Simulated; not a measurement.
# CH₃+ (triplet): one geometry, many settings at distance C1–H2 = 1.170 Å

What do other methods and options give for CH₃+ (triplet) at this geometry, and how long do they take?

Method: the settings change from run to run; program: unnamed code, Gaussian basis.

23 further runs of the same task are left out: 1 for a mislabelled method, 15 that didn't finish, 7 set aside as unsound or not needed.

### Step 1. The geometry

The geometry derives from a PBE0/def2-TZVP stationary point (not a proven minimum). One bond is set to the value named and the two fragments are kept rigid.

4 atoms, charge 1, spin multiplicity 3.

Atoms are counted from 1 here; the program's logs count them from 0.

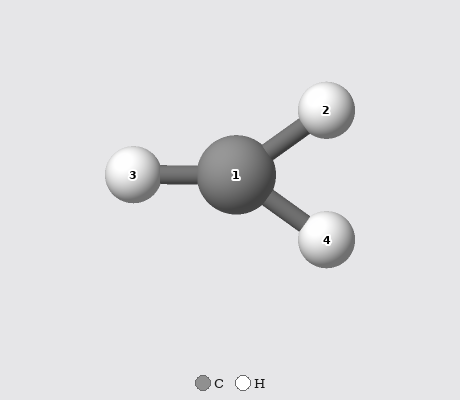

The structure; carbon grey, hydrogen white; atoms are numbered from 1 in the order of the file.

### Step 2. MRCISD+Q(relaxed)(2,5)/cc-pVDZ

The input, in.yaml:

```yaml
crystal:
  periodic: [false, false, false]
  atoms:
    - {symbol: C, position_ang: [0.000000, 0.000000, 0.054784]}
    - {symbol: H, position_ang: [0.000000, 0.683459, -0.895251]}
    - {symbol: H, position_ang: [0.000000, 0.000000, 1.137696]}
    - {symbol: H, position_ang: [0.000000, -0.683459, -0.895251]}
basis:
  gaussian: {orbitals: cc-pVDZ}
total_charge: 1
magnetization: {spin_polarized: false, initial_magnetization: 2}
correlation: {method: fic_mrcisd_q_relaxed, electrons: valence, active_space: {window: {electrons: 2, orbitals: 5}, states: [{multiplicity: 3, weights: [1, 1]}], root: 1}}
```

On the command line:

```
$ dft run in.yaml --threads 1 --pin off --events-out ev --progress --plain --max-ram 2393MiB
```

The log of the run:

```text
Functional definition: HF
  name "HF"
  cite "Fock, Z. Phys. 61, 126 (1930) doi:10.1007/BF01340294"
  parent pbe
  exchange = exact_x
  correlation = 0
510 factors; integrals over basis functions are off by at most 2.3e-7 eV
mean field evaluation 1: about -1063.1879 eV, gradient 1.5e1 eV
mean field evaluation 2: about -1063.1881 eV, gradient 1.5e1 eV
mean field evaluation 4: about -1063.8932 eV, gradient 9.3e-1 eV
mean field evaluation 8: about -1063.8969 eV, gradient 8.1e-5 eV
mean field -1063.89689088 eV, -39.0974896048 hartree, gradient 8.1e-7 eV, S^2 2.000000; 0 other end points of the search recorded, 0 dependent functions left out
reference -1063.89689088 eV, -39.0974896048 hartree; 5, 3 occupied and 24, 26 virtual orbitals, 510 factors
state -1063.85086660 eV, -39.0957982435 hartree
state -1056.18489066 eV, -38.8140788239 hartree
contracted CI cycle   1: correlation 0.00000000 eV, 0.0000000000 hartree, residual 1.55e1 eV
contracted CI cycle   2: correlation -3.25618003 eV, -0.1196624090 hartree, residual 2.58e0 eV
contracted CI cycle   3: correlation -3.36878619 eV, -0.1238006090 hartree, residual 9.06e-1 eV
contracted CI cycle   4: correlation -3.38425500 eV, -0.1243690774 hartree, residual 3.46e-1 eV
contracted CI cycle   5: correlation -3.38675739 eV, -0.1244610384 hartree, residual 1.34e-1 eV
contracted CI cycle   6: correlation -3.38715296 eV, -0.1244755755 hartree, residual 5.74e-2 eV
contracted CI cycle   7: correlation -3.38721853 eV, -0.1244779851 hartree, residual 2.06e-2 eV
contracted CI cycle   8: correlation -3.38722761 eV, -0.1244783188 hartree, residual 8.17e-3 eV
contracted CI cycle   9: correlation -3.38722923 eV, -0.1244783783 hartree, residual 3.67e-3 eV
contracted CI cycle  10: correlation -3.38722951 eV, -0.1244783887 hartree, residual 1.40e-3 eV
contracted CI cycle  11: correlation -3.38722955 eV, -0.1244783900 hartree, residual 4.44e-4 eV
state -1063.85086660 eV, -39.0957982435 hartree; corrected -1067.45185884 eV, -39.2281322674 hartree
contracted CI cycle   1: correlation 0.00000000 eV, 0.0000000000 hartree, residual 1.51e1 eV
contracted CI cycle   2: correlation -3.14617613 eV, -0.1156198400 hartree, residual 2.88e0 eV
contracted CI cycle   3: correlation -3.31311048 eV, -0.1217545643 hartree, residual 1.12e0 eV
contracted CI cycle   4: correlation -3.34539702 eV, -0.1229410729 hartree, residual 5.39e-1 eV
contracted CI cycle   5: correlation -3.35636852 eV, -0.1233442681 hartree, residual 3.99e-1 eV
contracted CI cycle   6: correlation -3.36280119 eV, -0.1235806644 hartree, residual 2.64e-1 eV
contracted CI cycle   7: correlation -3.36504460 eV, -0.1236631083 hartree, residual 1.47e-1 eV
contracted CI cycle   8: correlation -3.36563664 eV, -0.1236848651 hartree, residual 6.82e-2 eV
contracted CI cycle   9: correlation -3.36574304 eV, -0.1236887755 hartree, residual 2.71e-2 eV
contracted CI cycle  10: correlation -3.36576249 eV, -0.1236894901 hartree, residual 1.27e-2 eV
contracted CI cycle  11: correlation -3.36576883 eV, -0.1236897232 hartree, residual 8.79e-3 eV
contracted CI cycle  12: correlation -3.36577127 eV, -0.1236898128 hartree, residual 4.99e-3 eV
contracted CI cycle  13: correlation -3.36577183 eV, -0.1236898334 hartree, residual 2.06e-3 eV
contracted CI cycle  14: correlation -3.36577192 eV, -0.1236898365 hartree, residual 7.66e-4 eV
state -1056.18489066 eV, -38.8140788239 hartree; corrected -1059.81661185 eV, -38.9475421161 hartree
Total energy: -1059.81661185 eV, -38.9475421161 hartree
```

Wall time 1.3 s (1 thread of Arm Neoverse V1, shared host).

From the report: 12 determinants; active occupations (of the averaged states) 1.00, 0.50, 0.50, 0.00, 0.00.

### Step 3. CISDT/cc-pVDZ

in.yaml: that of step 2 with these lines changed.

```diff
@@ -11,2 +11,3 @@
 magnetization: {spin_polarized: false, initial_magnetization: 2}
-correlation: {method: fic_mrcisd_q_relaxed, electrons: valence, active_space: {window: {electrons: 2, orbitals: 5}, states: [{multiplicity: 3, weights: [1, 1]}], root: 1}}
+correlation: {active_space: {ras: {orbitals: [2, 2, 24], electrons: 6, max_holes: 3, max_particles: 3}, fixed_orbitals: true}}
+output: {forces: true}
```

Launched as before.

The log of the run:

```text
Functional definition: HF
  name "HF"
  cite "Fock, Z. Phys. 61, 126 (1930) doi:10.1007/BF01340294"
  parent pbe
  exchange = exact_x
  correlation = 0
260 factors; integrals over basis functions are off by at most 1.7e-3 eV
mean field evaluation 1: about -1063.1879 eV, gradient 1.5e1 eV
mean field evaluation 2: about -1063.1881 eV, gradient 1.5e1 eV
mean field evaluation 4: about -1063.8932 eV, gradient 9.3e-1 eV
mean field evaluation 8: about -1063.8969 eV, gradient 8.1e-5 eV
mean field -1063.89687877 eV, -39.0974891595 hartree, gradient 8.1e-7 eV, S^2 2.000000; 0 other end points of the search recorded, 0 dependent functions left out
reference -1063.89687877 eV, -39.0974891595 hartree; 5, 3 occupied and 24, 26 virtual orbitals, 260 factors
state -1067.36203164 eV, -39.2248311790 hartree
the calculation of the forces begins
Total energy: -1067.36203164 eV, -39.2248311790 hartree
Atom 0 at     0.000000     0.000000     0.054784 Å, force    -0.000000    -0.000000    -0.383266 eV/Å
Atom 1 at     0.000000     0.683459    -0.895251 Å, force     0.000000     0.114110    -0.105537 eV/Å
Atom 2 at     0.000000     0.000000     1.137696 Å, force     0.000000     0.000000     0.594340 eV/Å
Atom 3 at     0.000000    -0.683459    -0.895251 Å, force     0.000000    -0.114110    -0.105537 eV/Å
Dipole moment:     0.000000    -0.000000    -0.291466 e Å
```

Wall time 1.5 s (1 thread of Arm Neoverse V1, shared host).

From the report: 84,724 determinants.

### Step 4. MRCISD+Q(4,8)/6-31G*

The input, in.yaml:

```yaml
crystal:
  periodic: [false, false, false]
  atoms:
    - {symbol: C, position_ang: [0.000000, 0.000000, 0.054784]}
    - {symbol: H, position_ang: [0.000000, 0.683459, -0.895251]}
    - {symbol: H, position_ang: [0.000000, 0.000000, 1.137696]}
    - {symbol: H, position_ang: [0.000000, -0.683459, -0.895251]}
basis:
  gaussian: {orbitals: "6-31G*"}
total_charge: 1
magnetization: {spin_polarized: false, initial_magnetization: 2}
correlation: {method: fic_mrcisd_q, electrons: outside_noble_gas, active_space: {window: {electrons: 4, orbitals: 8}}}
scf: {lower_state_search: full}
```

The command is unchanged.

The log of the run:

```text
Functional definition: HF
  name "HF"
  cite "Fock, Z. Phys. 61, 126 (1930) doi:10.1007/BF01340294"
  parent pbe
  exchange = exact_x
  correlation = 0
238 factors; integrals over basis functions are off by at most 7.8e-4 eV
mean field evaluation 1: about -1062.8734 eV, gradient 1.5e1 eV
mean field evaluation 2: about -1062.8763 eV, gradient 1.5e1 eV
mean field evaluation 4: about -1063.5290 eV, gradient 9.3e-1 eV
mean field evaluation 8: about -1063.5322 eV, gradient 2.6e-4 eV
mean field evaluation 16: about -1060.0671 eV, gradient 3.2e1 eV
mean field evaluation 32: about -1063.5322 eV, gradient 2.5e-4 eV
mean field -1063.53216883 eV, -39.0840863165 hartree, gradient 2.6e-6 eV, S^2 2.000000; 4 other end points of the search recorded, 0 dependent functions left out
reference -1063.53216883 eV, -39.0840863165 hartree; 5, 3 occupied and 16, 18 virtual orbitals, 238 factors
state -1064.70594760 eV, -39.1272218906 hartree
contracted CI cycle   1: correlation 0.00000000 eV, 0.0000000000 hartree, residual 1.21e1 eV
contracted CI cycle   2: correlation -1.80386131 eV, -0.0662906804 hartree, residual 2.84e0 eV
contracted CI cycle   3: correlation -1.91618127 eV, -0.0704183629 hartree, residual 9.00e-1 eV
contracted CI cycle   4: correlation -1.92821867 eV, -0.0708607292 hartree, residual 2.98e-1 eV
contracted CI cycle   5: correlation -1.92942985 eV, -0.0709052391 hartree, residual 9.26e-2 eV
contracted CI cycle   6: correlation -1.92954758 eV, -0.0709095655 hartree, residual 3.04e-2 eV
contracted CI cycle   7: correlation -1.92956021 eV, -0.0709100297 hartree, residual 1.01e-2 eV
contracted CI cycle   8: correlation -1.92956156 eV, -0.0709100794 hartree, residual 3.18e-3 eV
contracted CI cycle   9: correlation -1.92956169 eV, -0.0709100843 hartree, residual 9.71e-4 eV
state -1064.70594760 eV, -39.1272218906 hartree; corrected -1066.69564806 eV, -39.2003420338 hartree
Total energy: -1066.69564806 eV, -39.2003420338 hartree
```

It took 2.6 s on 1 thread of Arm Neoverse V1, shared host.

From the report: 198 determinants; active occupations 1.97, 1.00, 1.00, 0.02, 0.01, 0.01, 0.00, 0.00.

### Step 5. MP2 on ROHF/cc-pVDZ

in.yaml: that of step 4 with these lines changed.

```diff
@@ -8,6 +8,5 @@
 basis:
-  gaussian: {orbitals: "6-31G*"}
+  gaussian: {orbitals: cc-pVDZ}
 total_charge: 1
 magnetization: {spin_polarized: false, initial_magnetization: 2}
-correlation: {method: fic_mrcisd_q, electrons: outside_noble_gas, active_space: {window: {electrons: 4, orbitals: 8}}}
-scf: {lower_state_search: full}
+correlation: {method: mp2, electrons: outside_noble_gas}
```

Same command.

The log of the run:

```text
Functional definition: HF
  name "HF"
  cite "Fock, Z. Phys. 61, 126 (1930) doi:10.1007/BF01340294"
  parent pbe
  exchange = exact_x
  correlation = 0
260 factors; integrals over basis functions are off by at most 1.7e-3 eV
mean field evaluation 1: about -1063.1879 eV, gradient 1.5e1 eV
mean field evaluation 2: about -1063.1881 eV, gradient 1.5e1 eV
mean field evaluation 4: about -1063.8932 eV, gradient 9.3e-1 eV
mean field evaluation 8: about -1063.8969 eV, gradient 8.1e-5 eV
mean field -1063.89687877 eV, -39.0974891595 hartree, gradient 8.1e-7 eV, S^2 2.000000; 0 other end points of the search recorded, 0 dependent functions left out
mean field evaluation 16: about -1064.0828 eV, gradient 3.2e-1 eV
1 core orbitals not correlated: weight in the atoms' cores, before any rotation towards them, 1.000 or more for the frozen orbitals, at most 0.000 for the correlated occupied ones
reference -1063.89687877 eV, -39.0974891595 hartree; 4, 2 occupied and 24, 26 virtual orbitals, 260 factors
second order -2.73832852 eV of doubles, -0.10503263 eV of singles
Total energy: -1066.74023991 eV, -39.2019807543 hartree
```

Run time: 0.12 s. Hardware: 1 thread of Arm Neoverse V1, shared host.

### Step 6. CASSCF(2,10)/6-31G

in.yaml: that of step 5 with these lines changed.

```diff
@@ -8,5 +8,6 @@
 basis:
-  gaussian: {orbitals: cc-pVDZ}
+  gaussian: {orbitals: 6-31G}
 total_charge: 1
 magnetization: {spin_polarized: false, initial_magnetization: 2}
-correlation: {method: mp2, electrons: outside_noble_gas}
+correlation: {active_space: {window: {electrons: 2, orbitals: 10}}}
+accuracy: high
```

Launched as before.

The log of the run:

```text
Functional definition: HF
  name "HF"
  cite "Fock, Z. Phys. 61, 126 (1930) doi:10.1007/BF01340294"
  parent pbe
  exchange = exact_x
  correlation = 0
347 factors; integrals over basis functions are off by at most 2.4e-9 eV
mean field evaluation 1: about -1062.5376 eV, gradient 1.4e1 eV
mean field evaluation 2: about -1062.5382 eV, gradient 1.4e1 eV
mean field evaluation 4: about -1063.1437 eV, gradient 8.3e-1 eV
mean field evaluation 8: about -1063.1463 eV, gradient 1.6e-7 eV
mean field -1063.14629932 eV, -39.0699058734 hartree, gradient 1.7e-8 eV, S^2 2.000000; 0 other end points of the search recorded, 0 dependent functions left out
reference -1063.14629932 eV, -39.0699058734 hartree; 5, 3 occupied and 10, 12 virtual orbitals, 347 factors
state -1063.23557319 eV, -39.0731866279 hartree
Total energy: -1063.23557319 eV, -39.0731866279 hartree
```

It took 0.3 s on 1 thread of Arm Neoverse V1, shared host.

From the report: 100 determinants; active occupations 1.00, 1.00, 0.00, 0.00, 0.00, 0.00, 0.00, 0.00, 0.00, 0.00.

[end of part 1 of 2]
